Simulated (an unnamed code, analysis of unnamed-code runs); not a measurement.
# Does the charge change how Be moves in Be3N2 (P6_3/mmc)?

One jump of Be in Be3N2 (P6_3/mmc) at several charges. The case: V_Be hop (2.3 Å).

Method: migration barriers of one hop by charge state from climbing-image bands, PBEsol; no image-charge correction, which largely cancels along a path, in analysis of the unnamed code runs 0.2.0.

## 1. Starting point

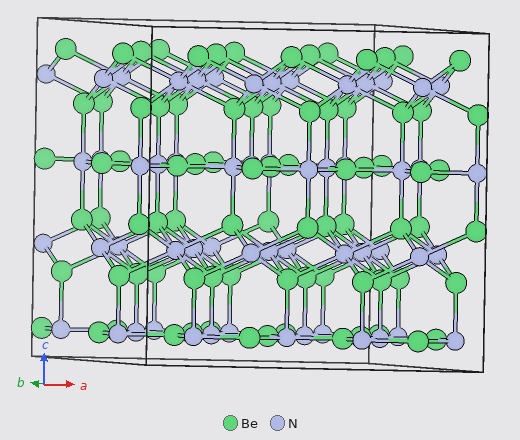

Start, viewed slightly off an axis; beryllium green, nitrogen light blue. Some periodic images of atoms are drawn too.

The cell holds 119 atoms: 71 Be and 48 N. Its edges and angles: a = 9.829 Å, b = 9.829 Å, c = 9.710 Å, α = 90.0°, β = 90.0°, γ = 120.0°. It derives from Be3N2 (space group P6_3/mmc). Nearest the centre at fractional (0.500, 0.583, 0.664): N117 at 1.17 Å, Be105 at 1.17 Å, N111 at 1.79 Å, Be48 at 2.32 Å, Be106 at 2.32 Å, N118 at 2.32 Å, N30 at 2.32 Å, Be94 at 2.32 Å.

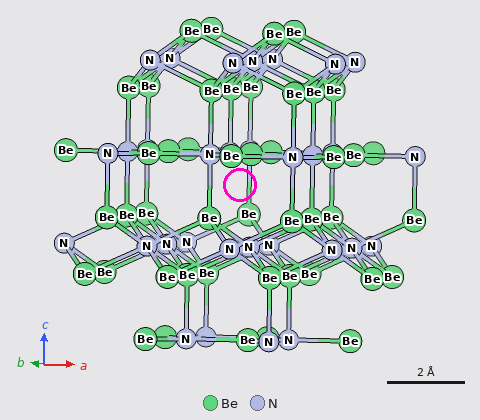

The atoms within 5 Å of the centre. A ring marks the middle of the ideal hop wherever no atom is near it.

The cell's shortest repeat is 9.7 Å.

## 2. The bands

Climbing-image bands with the unnamed code at one point at (¼, ¼, ¼), on 4 threads of Arm Neoverse V2, shared host:

```
charge  moment (μB)  images  iterations              energies along the band (eV)    time
    −2            0       5          14  0.00, 0.08, 0.61, 1.58, 2.39, 2.65, 2.50  17 min
     0            0       5          21  0.00, 0.04, 0.47, 1.42, 1.88, 1.57, 1.41  35 min
```

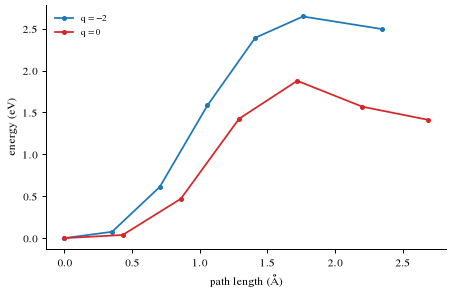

Energy along the path, by charge.

## 3. Barriers and rates

Arrhenius rates with an assumed prefactor of 1e13 per second. The hop rate by temperature:

```
temperature (K)  charge -2 (1/s)  charge +0 (1/s)
            200          2.2e-54          5.0e-35
            300          3.7e-32          2.9e-19
            400          4.7e-21          2.2e-11
            600          6.1e-10          0.00171
            800           2.2e-4             14.9
           1000            0.468             3462
```

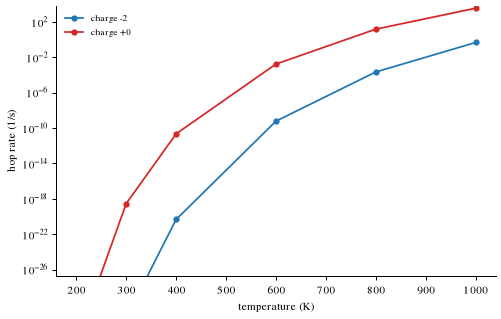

Hop rate, plotted against temperature.

## 4. What came out

```
barrier at charge minus 2 : 2.65 eV
barrier at charge 0       : 1.88 eV
```

**Reading.** The barrier is lowest at charge 0 (1.88 eV) and highest at −2 (2.65 eV). No image-charge correction is applied. The order of the top as a saddle was not checked for all atoms, so a bent path could be lower. What this leaves open: one k-point off the zone centre stands for the whole zone.

[Logs are printed without paths, hosts, clocks, repeated set-up lines and the standing remarks that a program may print on its own settings, such as how far it seeks lower states.]

[Hosts, paths, dates, database ids (printed as entryN), source tags and the programs' standing remarks are cut or masked in the printed files.]
